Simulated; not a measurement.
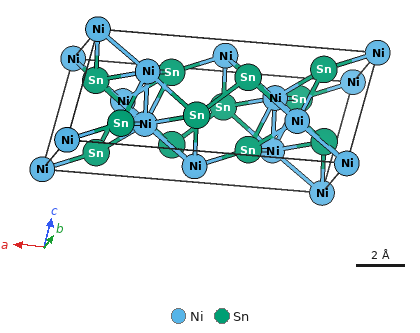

**Figure 1.** The structure as given in the input (ball-and-stick view of the cell 2 times as large as that of the calculation, set on its symmetry axes, seen at an oblique angle). An atom can appear more than once, as a periodic image.

# Run report: Ni₃Sn₄, geometry relaxation (part 1 of 2)

The run: geometry relaxation of Ni₃Sn₄ (7 atoms in the cell). Method and program: DFT r2SCAN, scalar-relativistic, plane waves, PAW, no spin polarisation.

The structure derives from an entry of the Crystallography Open Database.

Input file
```yaml
crystal:
  lattice:
    - [6.107, -2.03, 0.0]
    - [6.107, 2.03, 0.0]
    - [-1.35078, 0.0, 5.04117]
  atoms:
    - { symbol: Ni, position: [0.0, 0.0, 0.0] }
    - { symbol: Ni, position: [0.2147, 0.2147, 0.3369] }
    - { symbol: Ni, position: [0.7853, 0.7853, 0.6631] }
    - { symbol: Sn, position: [0.1718, 0.1718, 0.8123] }
    - { symbol: Sn, position: [0.8282, 0.8282, 0.1877] }
    - { symbol: Sn, position: [0.4286, 0.4286, 0.6864] }
    - { symbol: Sn, position: [0.5714, 0.5714, 0.3136] }
basis:
  ecutwfc: 500
kpoints:
  mp_grid: { grid: [10, 10, 8] }
hamiltonian:
  xc: r2scan
scf:
  occupations: { method: gaussian, width: 0.1 }
output:
  forces: true
  stress: true
  eigenvalues: true
  write_density: true
  write_potential: true
  elf: true
  volumetric_format: npy
relax:
  adjacent_minimum: "off"
  f_tol: 0.005
  max_steps: 80
  cell: { stress_tol: 0.05 }
```

Launched with:
```bash
dft run input.yaml --threads 2 --pin off --max-ram 5120MiB --backend cpu --events-out ev --progress --plain --runs-dir out
```

Output
```
Engine: dft, x86_64-unknown-linux-gnu
Pseudopotentials: kind: paw
Pseudopotential: Ni, paw, valence charge 18, recommended cutoff 500 eV (meta_gga), Ni.paw
Pseudopotential: Sn, paw, valence charge 14, recommended cutoff 500 eV (meta_gga), Sn.paw
Functional definition: r2SCAN
  parameter k0 = 0.174
  parameter k1 = 0.065
  parameter a1 = 4.9479
  exchange = r2scan_x(k0 = k0, k1 = k1, a1 = a1)
  correlation = r2scan_c
Crystal: 7 atoms, lattice volume = 124.993 Å³
Basis set: ecut = 500 eV, 3181 PW (Γ), exchange–correlation on 192×192×160 points (64 copies of the dense FFT grid, shifted against one another)
Bands: 66, of which v1, the nominal top of the filled ones, is band 55 counted from 1 (54 counted from 0)
Symmetry: 4 space group operations
Space group: C2/m (ITA 12), of the structure as read, at distance tolerance 5.0e-5 Å
k-points: 227 of 800
Non-local potential: Ni, projectors of the file, l = 0: 3, l = 1: 2, l = 2: 3, l = 3: 1
Non-local potential: Sn, projectors of the file, l = 0: 2, l = 1: 2, l = 2: 2, l = 3: 2
PAW form: soft (Blöchl's): semilocal exchange-correlation on the pseudo side does not see the compensation charge
PAW frozen core: Ni, regenerated for the run's functional (the file was generated under x = pbe(κ = 0.804, μ = 0.2195149727645171), c = pbe(β = 0.06672455060314922))
PAW frozen core: Sn, regenerated for the run's functional (the file was generated under x = pbe(κ = 0.804, μ = 0.2195149727645171), c = pbe(β = 0.06672455060314922))
PAW one-centre angular grid: Ni, 590 points (default); XC on 160 Gauss nodes
PAW one-centre angular grid: Sn, 590 points (default); XC on 249 of its mesh's 2787 points in the sphere
Initial density: superposition of atomic densities (neutral atoms: chi_scale 0, normalization atom), corrected by the library's trained network
Initial wavefunctions: pseudopotential atomic-orbital guess
Functional: x = r2scan, c = r2scan; τ floored in thin density (d = 2e-4 eV/Å³)
SCF iter   1: F=—  HF=-41691.523868 eV  |F-HF|=—  |Δ(HF+E_count)|=         —  Δρ=3.03e-2  dr2=9.92e-1  dr2_τ=1.58e-1  ethr=1.77e-3  ⟨swp⟩=5.9  Hψ=58407  notcnv=0  defer=222
preconditioner: auto → Kerker (q_TF=auto, 2.671 Å⁻¹)  [metal: Δε(μ)=0.003 eV  Ē_g=16.178 eV  σ=0.100 eV  W_gap=0.02  n_scr=36 (ndim 8)  ℏωp=30.8 eV  f_vac=0.001  D(μ)=2.54/eV (n_scr^D=12)]
SCF iter   2: F=—  HF=-41691.767506 eV  |F-HF|=—  |Δ(HF+E_count)|=   2.44e-1  Δρ=3.50e-2  dr2=9.39e-1  dr2_τ=5.55e-3  ethr=9.01e-4  ⟨swp⟩=3.0  Hψ=24501  notcnv=0  defer=919
SCF iter   3: F=—  HF=-41691.652662 eV  |F-HF|=—  |Δ(HF+E_count)|=   1.15e-1  Δρ=4.70e-3  dr2=2.86e-2  dr2_τ=1.78e-4  ethr=8.54e-4  ⟨swp⟩=2.1  Hψ=19148  notcnv=0  defer=919
SCF iter   4: F=—  HF=-41691.653154 eV  |F-HF|=—  |Δ(HF+E_count)|=   4.92e-4  Δρ=9.60e-3  dr2=9.02e-2  dr2_τ=3.21e-4  ethr=2.60e-5  ⟨swp⟩=2.0  Hψ=31253  notcnv=0  defer=917
SCF iter   5: F=—  HF=-41691.647154 eV  |F-HF|=—  |Δ(HF+E_count)|=   6.00e-3  Δρ=3.71e-3  dr2=9.24e-3  dr2_τ=2.43e-5  ethr=2.60e-5  ⟨swp⟩=2.0  Hψ=19151  notcnv=0  defer=917
SCF iter   6: F=—  HF=-41691.647879 eV  |F-HF|=—  |Δ(HF+E_count)|=   7.25e-4  Δρ=2.53e-3  dr2=5.69e-3  dr2_τ=1.78e-5  ethr=8.40e-6  ⟨swp⟩=2.0  Hψ=21138  notcnv=0  defer=917
SCF iter   7: F=—  HF=-41691.647708 eV  |F-HF|=—  |Δ(HF+E_count)|=   1.71e-4  Δρ=1.70e-3  dr2=2.56e-3  dr2_τ=1.19e-5  ethr=5.17e-6  ⟨swp⟩=1.0  Hψ=14063  notcnv=0  defer=917
SCF iter   8: F=—  HF=-41691.647601 eV  |F-HF|=—  |Δ(HF+E_count)|=   1.07e-4  Δρ=6.75e-4  dr2=3.67e-4  dr2_τ=1.02e-6  ethr=2.33e-6  ⟨swp⟩=1.0  Hψ=14080  notcnv=0  defer=917
SCF iter   9: F=—  HF=-41691.647579 eV  |F-HF|=—  |Δ(HF+E_count)|=   2.19e-5  Δρ=1.05e-4  dr2=8.56e-6  dr2_τ=5.58e-8  ethr=3.34e-7  ⟨swp⟩=2.0  Hψ=15891  notcnv=0  defer=917
SCF iter  10: F=—  HF=-41691.647540 eV  |F-HF|=—  |Δ(HF+E_count)|=   3.89e-5  Δρ=1.51e-5  dr2=3.42e-7  dr2_τ=8.28e-9  ethr=7.78e-9  ⟨swp⟩=2.0  Hψ=24129  notcnv=0  defer=917
SCF iter  11: F=—  HF=-41691.647540 eV  |F-HF|=—  |Δ(HF+E_count)|=   8.26e-8  Δρ=2.34e-5  dr2=5.66e-7  dr2_τ=1.39e-9  ethr=9.09e-11  ⟨swp⟩=14.9  Hψ=125050  notcnv=0
SCF iter  12: F=-41691.647540 eV  HF=-41691.647540 eV  |F-HF|=5.52e-8  |Δ(HF+E_count)|=   3.07e-8  Δρ=8.15e-6  dr2=6.40e-8  dr2_τ=2.30e-10  ethr=9.09e-11  ⟨swp⟩=7.5  Hψ=106529  notcnv=0
SCF 1 converged in 12 iterations: F = -41691.647540 eV  dr2 = 6.40e-8
  greatest PAW one-centre occupation: 1.001 electrons in one spin orbital (limit 2), on the Ni atom at site 2 (counted from 0), in its partial waves of l = 1
relax step   1: F+E_penalty+E_count = -41691.64754039 eV  Δ(F+E_penalty+E_count) = +0.000e0 eV  max|allowed force component| = 1.329e-1 eV/Å  Δτ_max = 0.0000 Å  P = -0.847 GPa  Ω = 124.993 Å³  (12 SCF iters, dr2 threshold 1.00e-7 eV, accepted)
Crystal: 7 atoms, lattice volume = 123.940 Å³
Basis set: ecut = 500 eV, 3153 PW (Γ), exchange–correlation on 192×192×160 points (64 copies of the dense FFT grid, shifted against one another)
Initial density: handed on by an earlier stage of this run
Initial wavefunctions: those handed on with the density
iter 1 solved again at ethr=7.09e-6 eV; its pass at ethr=3.10e-3 eV (dr2=7.79e-3 eV) is discarded
SCF iter   1: F=—  HF=-41691.611756 eV  |F-HF|=—  |Δ(HF+E_count)|=         —  Δρ=2.20e-3  dr2=7.79e-3  dr2_τ=3.02e-2  ethr=7.09e-6  ⟨swp⟩=2.0  Hψ=74559  notcnv=0
preconditioner: auto → Kerker (q_TF=auto, 2.675 Å⁻¹)  [metal: Δε(μ)=0.006 eV  Ē_g=16.186 eV  σ=0.100 eV  W_gap=0.03  n_scr=36 (ndim 8)  ℏωp=30.9 eV  f_vac=0.002  D(μ)=2.78/eV (n_scr^D=16)]
SCF iter   2: F=—  HF=-41691.648550 eV  |F-HF|=—  |Δ(HF+E_count)|=   3.68e-2  Δρ=1.73e-3  dr2=1.85e-3  dr2_τ=3.43e-5  ethr=7.09e-6  ⟨swp⟩=2.0  Hψ=26264  notcnv=0
SCF iter   3: F=—  HF=-41691.648735 eV  |F-HF|=—  |Δ(HF+E_count)|=   1.84e-4  Δρ=1.54e-3  dr2=2.74e-3  dr2_τ=1.28e-5  ethr=1.68e-6  ⟨swp⟩=2.0  Hψ=26557  notcnv=0
SCF iter   4: F=—  HF=-41691.648565 eV  |F-HF|=—  |Δ(HF+E_count)|=   1.69e-4  Δρ=6.44e-4  dr2=3.27e-4  dr2_τ=6.13e-6  ethr=1.68e-6  ⟨swp⟩=2.0  Hψ=18309  notcnv=0
SCF iter   5: F=—  HF=-41691.648550 eV  |F-HF|=—  |Δ(HF+E_count)|=   1.48e-5  Δρ=2.47e-4  dr2=7.19e-5  dr2_τ=6.62e-7  ethr=2.97e-7  ⟨swp⟩=2.0  Hψ=18132  notcnv=0
SCF iter   6: F=—  HF=-41691.648583 eV  |F-HF|=—  |Δ(HF+E_count)|=   3.29e-5  Δρ=6.72e-4  dr2=4.32e-4  dr2_τ=1.38e-6  ethr=6.53e-8  ⟨swp⟩=2.0  Hψ=27458  notcnv=0  recentre
SCF iter   7: F=—  HF=-41691.648552 eV  |F-HF|=—  |Δ(HF+E_count)|=   3.13e-5  Δρ=5.96e-5  dr2=4.40e-6  dr2_τ=3.83e-8  ethr=6.53e-8  ⟨swp⟩=2.0  Hψ=26779  notcnv=0
SCF iter   8: F=—  HF=-41691.648554 eV  |F-HF|=—  |Δ(HF+E_count)|=   1.64e-6  Δρ=4.41e-5  dr2=2.11e-6  dr2_τ=6.65e-9  ethr=4.00e-9  ⟨swp⟩=2.0  Hψ=22595  notcnv=0
SCF iter   9: F=-41691.648554 eV  HF=-41691.648554 eV  |F-HF|=3.89e-7  |Δ(HF+E_count)|=   1.76e-7  Δρ=2.00e-5  dr2=4.51e-7  dr2_τ=1.18e-9  ethr=6.36e-10  ⟨swp⟩=7.9  Hψ=116900  notcnv=0
SCF 2 converged in 9 iterations: F = -41691.648554 eV  dr2 = 4.51e-7
relax step   2: F+E_penalty+E_count = -41691.64855351 eV  Δ(F+E_penalty+E_count) = -1.013e-3 eV  max|allowed force component| = 1.321e-1 eV/Å  Δτ_max = 0.0255 Å  P = +0.350 GPa  Ω = 123.940 Å³  energy of the carried Pulay correction = +4.165e-4 eV  (9 SCF iters, dr2 threshold 7.00e-7 eV, accepted)
Crystal: 7 atoms, lattice volume = 124.098 Å³
Basis set: ecut = 500 eV, 3157 PW (Γ), exchange–correlation on 192×192×160 points (64 copies of the dense FFT grid, shifted against one another)
iter 1 solved again at ethr=1.23e-6 eV; its pass at ethr=3.10e-3 eV (dr2=1.36e-3 eV) is discarded
SCF iter   1: F=—  HF=-41691.641086 eV  |F-HF|=—  |Δ(HF+E_count)|=         —  Δρ=1.10e-3  dr2=1.31e-3  dr2_τ=9.15e-3  ethr=1.23e-6  ⟨swp⟩=2.0  Hψ=63659  notcnv=0
preconditioner: auto → Kerker (q_TF=auto, 2.674 Å⁻¹)  [metal: Δε(μ)=0.001 eV  Ē_g=16.174 eV  σ=0.100 eV  W_gap=0.00  n_scr=36 (ndim 8)  ℏωp=30.9 eV  f_vac=0.001  D(μ)=2.80/eV (n_scr^D=16)]
SCF iter   2: F=—  HF=-41691.652884 eV  |F-HF|=—  |Δ(HF+E_count)|=   1.18e-2  Δρ=6.49e-4  dr2=2.33e-4  dr2_τ=8.23e-6  ethr=1.19e-6  ⟨swp⟩=2.0  Hψ=24769  notcnv=0
SCF iter   3: F=—  HF=-41691.652895 eV  |F-HF|=—  |Δ(HF+E_count)|=   1.01e-5  Δρ=3.83e-4  dr2=1.26e-4  dr2_τ=1.55e-6  ethr=2.12e-7  ⟨swp⟩=2.5  Hψ=24108  notcnv=0
SCF iter   4: F=—  HF=-41691.652945 eV  |F-HF|=—  |Δ(HF+E_count)|=   5.00e-5  Δρ=6.22e-4  dr2=3.18e-4  dr2_τ=1.27e-6  ethr=1.15e-7  ⟨swp⟩=2.0  Hψ=26780  notcnv=0  recentre
SCF iter   5: F=—  HF=-41691.652922 eV  |F-HF|=—  |Δ(HF+E_count)|=   2.27e-5  Δρ=1.68e-4  dr2=2.58e-5  dr2_τ=1.23e-7  ethr=1.15e-7  ⟨swp⟩=2.0  Hψ=26772  notcnv=0
SCF iter   6: F=—  HF=-41691.652924 eV  |F-HF|=—  |Δ(HF+E_count)|=   2.09e-6  Δρ=1.92e-4  dr2=4.27e-5  dr2_τ=1.36e-7  ethr=2.34e-8  ⟨swp⟩=2.0  Hψ=18748  notcnv=0
SCF iter   7: F=—  HF=-41691.652922 eV  |F-HF|=—  |Δ(HF+E_count)|=   1.88e-6  Δρ=6.94e-5  dr2=5.83e-6  dr2_τ=2.28e-8  ethr=2.34e-8  ⟨swp⟩=1.0  Hψ=14982  notcnv=0
SCF iter   8: F=-41691.652922 eV  HF=-41691.652922 eV  |F-HF|=5.28e-7  |Δ(HF+E_count)|=   6.34e-9  Δρ=2.34e-5  dr2=6.51e-7  dr2_τ=1.99e-9  ethr=6.36e-10  ⟨swp⟩=8.2  Hψ=117187  notcnv=0
SCF 3 converged in 8 iterations: F = -41691.652922 eV  dr2 = 6.51e-7
relax step   3: F+E_penalty+E_count = -41691.65292153 eV  Δ(F+E_penalty+E_count) = -4.368e-3 eV  max|allowed force component| = 1.653e-2 eV/Å  Δτ_max = 0.0141 Å  P = +0.043 GPa  Ω = 124.098 Å³  energy of the carried Pulay correction = +3.537e-4 eV  (8 SCF iters, dr2 threshold 7.00e-7 eV, accepted)
Crystal: 7 atoms, lattice volume = 124.136 Å³
iter 1 solved again at ethr=5.29e-7 eV; its pass at ethr=3.10e-3 eV (dr2=5.82e-4 eV) is discarded
SCF iter   1: F=—  HF=-41691.651347 eV  |F-HF|=—  |Δ(HF+E_count)|=         —  Δρ=5.51e-4  dr2=5.64e-4  dr2_τ=2.43e-3  ethr=5.29e-7  ⟨swp⟩=2.0  Hψ=62244  notcnv=0
preconditioner: auto → Kerker (q_TF=auto, 2.674 Å⁻¹)  [metal: Δε(μ)=0.003 eV  Ē_g=16.171 eV  σ=0.100 eV  W_gap=0.02  n_scr=36 (ndim 8)  ℏωp=30.9 eV  f_vac=0.001  D(μ)=2.79/eV (n_scr^D=16)]
SCF iter   2: F=—  HF=-41691.653121 eV  |F-HF|=—  |Δ(HF+E_count)|=   1.77e-3  Δρ=3.42e-4  dr2=1.12e-4  dr2_τ=3.19e-6  ethr=5.13e-7  ⟨swp⟩=2.0  Hψ=27238  notcnv=0
SCF iter   3: F=—  HF=-41691.653128 eV  |F-HF|=—  |Δ(HF+E_count)|=   6.57e-6  Δρ=4.11e-4  dr2=1.78e-4  dr2_τ=8.55e-7  ethr=1.02e-7  ⟨swp⟩=2.0  Hψ=27234  notcnv=0
SCF iter   4: F=—  HF=-41691.653115 eV  |F-HF|=—  |Δ(HF+E_count)|=   1.24e-5  Δρ=1.87e-4  dr2=4.29e-5  dr2_τ=5.26e-7  ethr=1.02e-7  ⟨swp⟩=2.0  Hψ=18661  notcnv=0
SCF iter   5: F=—  HF=-41691.653107 eV  |F-HF|=—  |Δ(HF+E_count)|=   8.81e-6  Δρ=1.16e-4  dr2=1.41e-5  dr2_τ=5.26e-8  ethr=3.90e-8  ⟨swp⟩=2.1  Hψ=19707  notcnv=0
SCF iter   6: F=—  HF=-41691.653070 eV  |F-HF|=—  |Δ(HF+E_count)|=   3.64e-5  Δρ=5.99e-5  dr2=3.72e-6  dr2_τ=1.36e-8  ethr=1.29e-8  ⟨swp⟩=2.0  Hψ=16507  notcnv=0
SCF iter   7: F=—  HF=-41691.653070 eV  |F-HF|=—  |Δ(HF+E_count)|=   3.75e-7  Δρ=1.25e-5  dr2=3.39e-7  dr2_τ=5.02e-9  ethr=3.38e-9  ⟨swp⟩=2.0  Hψ=19400  notcnv=0
SCF iter   8: F=—  HF=-41691.653070 eV  |F-HF|=—  |Δ(HF+E_count)|=   3.78e-8  Δρ=9.49e-6  dr2=8.30e-8  dr2_τ=2.86e-10  ethr=3.09e-10  ⟨swp⟩=2.0  Hψ=26470  notcnv=0
SCF iter   9: F=—  HF=-41691.653070 eV  |F-HF|=—  |Δ(HF+E_count)|=   8.00e-9  Δρ=4.57e-6  dr2=2.13e-8  dr2_τ=7.67e-11  ethr=7.55e-11  ⟨swp⟩=2.0  Hψ=19794  notcnv=0
SCF iter  10: F=-41691.653070 eV  HF=-41691.653070 eV  |F-HF|=2.36e-9  |Δ(HF+E_count)|=   1.06e-9  Δρ=1.60e-6  dr2=2.96e-9  dr2_τ=1.45e-11  ethr=1.86e-11  ⟨swp⟩=7.3  Hψ=91205  notcnv=0
SCF 4 converged in 10 iterations: F = -41691.653070 eV  dr2 = 2.96e-9
relax step   4: F+E_penalty+E_count = -41691.65306996 eV  Δ(F+E_penalty+E_count) = -1.484e-4 eV  max|allowed force component| = 7.953e-3 eV/Å  Δτ_max = 0.0046 Å  P = -0.001 GPa  Ω = 124.136 Å³  energy of the carried Pulay correction = +3.388e-4 eV  (10 SCF iters, dr2 threshold 2.05e-8 eV, accepted)
Crystal: 7 atoms, lattice volume = 124.135 Å³
iter 1 solved again at ethr=3.42e-8 eV; its pass at ethr=3.10e-3 eV (dr2=3.76e-5 eV) is discarded
SCF iter   1: F=—  HF=-41691.653022 eV  |F-HF|=—  |Δ(HF+E_count)|=         —  Δρ=1.46e-4  dr2=3.69e-5  dr2_τ=1.32e-4  ethr=3.42e-8  ⟨swp⟩=2.0  Hψ=59774  notcnv=0
preconditioner: auto → Kerker (q_TF=auto, 2.674 Å⁻¹)  [metal: Δε(μ)=0.005 eV  Ē_g=16.171 eV  σ=0.100 eV  W_gap=0.03  n_scr=36 (ndim 8)  ℏωp=30.9 eV  f_vac=0.001  D(μ)=2.78/eV (n_scr^D=16)]
SCF iter   2: F=—  HF=-41691.653142 eV  |F-HF|=—  |Δ(HF+E_count)|=   1.20e-4  Δρ=1.01e-4  dr2=8.04e-6  dr2_τ=1.92e-7  ethr=3.35e-8  ⟨swp⟩=2.0  Hψ=27242  notcnv=0
SCF iter   3: F=—  HF=-41691.653099 eV  |F-HF|=—  |Δ(HF+E_count)|=   4.31e-5  Δρ=1.65e-4  dr2=3.09e-5  dr2_τ=8.50e-8  ethr=7.31e-9  ⟨swp⟩=2.0  Hψ=27456  notcnv=0  recentre
SCF iter   4: F=—  HF=-41691.653097 eV  |F-HF|=—  |Δ(HF+E_count)|=   2.10e-6  Δρ=4.37e-5  dr2=1.95e-6  dr2_τ=4.17e-8  ethr=7.31e-9  ⟨swp⟩=2.0  Hψ=26751  notcnv=0
SCF iter   5: F=—  HF=-41691.653097 eV  |F-HF|=—  |Δ(HF+E_count)|=   1.36e-7  Δρ=2.62e-5  dr2=8.62e-7  dr2_τ=5.64e-9  ethr=1.77e-9  ⟨swp⟩=2.0  Hψ=18587  notcnv=0
SCF iter   6: F=—  HF=-41691.653097 eV  |F-HF|=—  |Δ(HF+E_count)|=   5.36e-8  Δρ=1.38e-5  dr2=1.53e-7  dr2_τ=1.64e-9  ethr=7.84e-10  ⟨swp⟩=2.0  Hψ=17266  notcnv=0
SCF iter   7: F=—  HF=-41691.653097 eV  |F-HF|=—  |Δ(HF+E_count)|=   2.04e-9  Δρ=2.80e-6  dr2=1.33e-8  dr2_τ=1.50e-10  ethr=1.39e-10  ⟨swp⟩=2.2  Hψ=21335  notcnv=0
SCF iter   8: F=-41691.653097 eV  HF=-41691.653097 eV  |F-HF|=2.97e-9  |Δ(HF+E_count)|=   2.74e-9  Δρ=2.41e-6  dr2=5.46e-9  dr2_τ=2.76e-11  ethr=5.70e-12  ⟨swp⟩=7.9  Hψ=93537  notcnv=0
SCF 5 converged in 8 iterations: F = -41691.653097 eV  dr2 = 5.46e-9
relax step   5: F+E_penalty+E_count = -41691.65309709 eV  Δ(F+E_penalty+E_count) = -2.713e-5 eV  max|allowed force component| = 1.575e-3 eV/Å  Δτ_max = 0.0010 Å  P = -0.003 GPa  Ω = 124.135 Å³  energy of the carried Pulay correction = +3.392e-4 eV  (8 SCF iters, dr2 threshold 6.27e-9 eV, accepted)
Initial wavefunctions: pseudopotential atomic-orbital guess (no wavefunctions were taken with the density)
iter 1 solved again at ethr=3.06e-8 eV; its pass at ethr=3.10e-3 eV (dr2=3.37e-5 eV) is discarded
SCF iter   1: F=—  HF=-41691.652801 eV  |F-HF|=—  |Δ(HF+E_count)|=         —  Δρ=1.54e-5  dr2=8.76e-8  dr2_τ=9.91e-8  ethr=3.06e-8  ⟨swp⟩=4.0  Hψ=107668  notcnv=0
preconditioner: auto → Kerker (q_TF=auto, 2.674 Å⁻¹)  [metal: Δε(μ)=0.006 eV  Ē_g=16.171 eV  σ=0.100 eV  W_gap=0.03  n_scr=36 (ndim 8)  ℏωp=30.9 eV  f_vac=0.001  D(μ)=2.78/eV (n_scr^D=16)]
SCF iter   2: F=—  HF=-41691.652765 eV  |F-HF|=—  |Δ(HF+E_count)|=   3.63e-5  Δρ=3.32e-5  dr2=9.25e-7  dr2_τ=1.22e-8  ethr=7.97e-11  ⟨swp⟩=2.2  Hψ=27639  notcnv=0
SCF iter   3: F=—  HF=-41691.652765 eV  |F-HF|=—  |Δ(HF+E_count)|=   2.11e-8  Δρ=2.41e-5  dr2=4.64e-7  dr2_τ=6.84e-9  ethr=7.97e-11  ⟨swp⟩=2.0  Hψ=27525  notcnv=0
SCF iter   4: F=—  HF=-41691.652765 eV  |F-HF|=—  |Δ(HF+E_count)|=   8.15e-8  Δρ=5.39e-6  dr2=2.22e-8  dr2_τ=1.73e-10  ethr=7.97e-11  ⟨swp⟩=2.0  Hψ=27240  notcnv=0
SCF iter   5: F=—  HF=-41691.652765 eV  |F-HF|=—  |Δ(HF+E_count)|=   1.43e-9  Δρ=2.55e-6  dr2=3.54e-9  dr2_τ=1.20e-10  ethr=2.02e-11  ⟨swp⟩=2.0  Hψ=16619  notcnv=0
SCF iter   6: F=—  HF=-41691.652765 eV  |F-HF|=—  |Δ(HF+E_count)|=   5.25e-9  Δρ=7.31e-7  dr2=5.33e-10  dr2_τ=4.51e-11  ethr=3.22e-12  ⟨swp⟩=2.0  Hψ=27467  notcnv=0
SCF iter   7: F=—  HF=-41691.652765 eV  |F-HF|=—  |Δ(HF+E_count)|=  1.46e-10  Δρ=2.63e-7  dr2=1.10e-10  dr2_τ=3.20e-12  ethr=1.00e-12  ⟨swp⟩=1.0  Hψ=14982  notcnv=0
SCF iter   8: F=-41691.652765 eV  HF=-41691.652765 eV  |F-HF|=7.28e-12  |Δ(HF+E_count)|=  7.28e-12  Δρ=9.82e-8  dr2=1.41e-11  dr2_τ=1.78e-13  ethr=1.00e-12  ⟨swp⟩=6.1  Hψ=78536  notcnv=0
SCF 6 converged in 8 iterations: F = -41691.652765 eV  dr2 = 1.41e-11
relax step   6: F+E_penalty+E_count = -41691.65276496 eV  Δ(F+E_penalty+E_count) = +3.321e-4 eV  max|allowed force component| = 1.544e-3 eV/Å  Δτ_max = 0.0000 Å  P = -0.006 GPa  Ω = 124.135 Å³  stress off target by 1.15e-2 GPa  SCF on the basis re-selected at this cell (its energy is not comparable with the rows above)  (8 SCF iters)
```

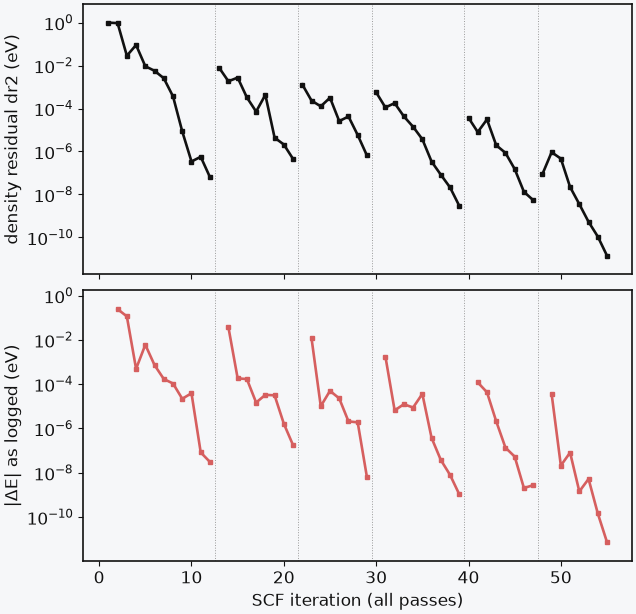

**Figure 2.** Convergence of the self-consistent field: density residual dr2 and size of the energy change against the SCF iteration. The dotted lines part the SCF passes of the relaxation: geometry steps, rejected trials and re-solves on a re-selected basis. The 6 passes take 8 to 12 iterations each, 55 in all.
